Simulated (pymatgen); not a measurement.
# Diffraction lines of AlFe

AlFe is cubic, space group Pm3̄m (No. 221). What is shown is a simulation from the crystal structure: X-rays of 0.4138 Å, from 0° to 40°, kinematic theory, B factors of 0.8 to 1.0 Å². Lines under 2 % of the strongest are left out. Each line is drawn as a peak 0.16° wide.

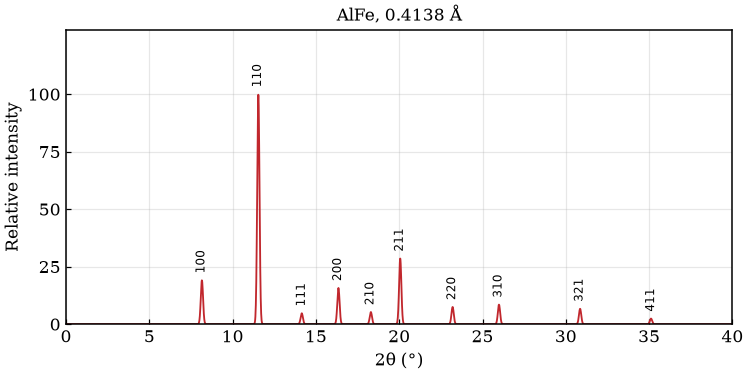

## Questions

1. Which spacing of lattice planes gives the strongest line?
2. Where would the line at 20.06° stand with Mo Kα radiation (0.71073 Å)?
3. The line at 20.06° is (211). How long is the edge of the cubic cell?

## Answers

1. d = λ / (2 sin θ) = 0.4138 / (2 × sin 5.770°) = 2.058 Å; the planes are (110).
2. The spacing stays at 1.188 Å, so sin θ = 0.71073 / (2 × 1.188) = 0.2991 and 2θ = 34.8°.
3. a = d√6 = 1.188 × 2.449 = 2.91 Å.

Cost of the run (pymatgen, X-ray powder pattern, AlFe): 2.2 s of wall time on 1 thread of Arm Neoverse N1, shared host.
